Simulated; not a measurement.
# GaP: n-type power factor against doping

GaP, cubic, space group F4̄3m (No. 216); a = 5.451 Å, at 600 K. The bands were computed in Quantum ESPRESSO with PBE on 18 × 18 × 18 k-points. Transport follows from them with one relaxation time τ for all states and with bands that stay as they are when carriers are added.

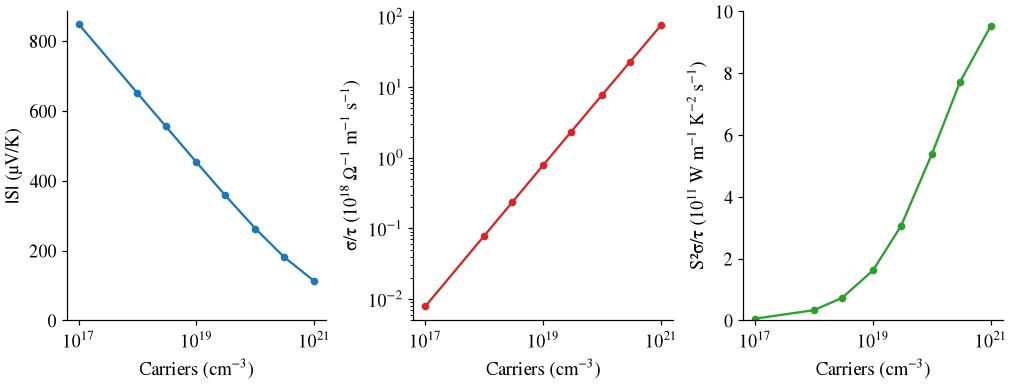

More electrons conduct better but lower |S|; S²σ weighs the two. Here S²σ/τ still rises at 10²¹ cm⁻³, the heaviest doping shown, where |S| is 112 µV/K. To turn this into a power factor one needs τ, which these bands don't give: with τ = 10 fs it would be 95 µW cm⁻¹ K⁻². Whether the crystal can be doped that far is another question.

Measured cost of this study's runs, whether or not they are used above (Quantum ESPRESSO's pw.x, PBE, GaP, 2 atoms, cutoff 80 Ry), all on 8 MPI ranks of Arm Neoverse V2, shared host:

| run | k-mesh | dense mesh | runs | wall time |
| --- | --- | --- | --- | --- |
| SCF | 8×8×8 | – | 1 | 3.9 s |
| states at fixed density | 18×18×18 | 18×18×18 | 1 | 14 s |
| bands at fixed density | – | – | 3 | 2.3 to 18 s each |

Each time is that of one step. Some steps read the files of earlier runs, which need not all be listed here.

[This study's Quantum ESPRESSO runs used version 7.5.]
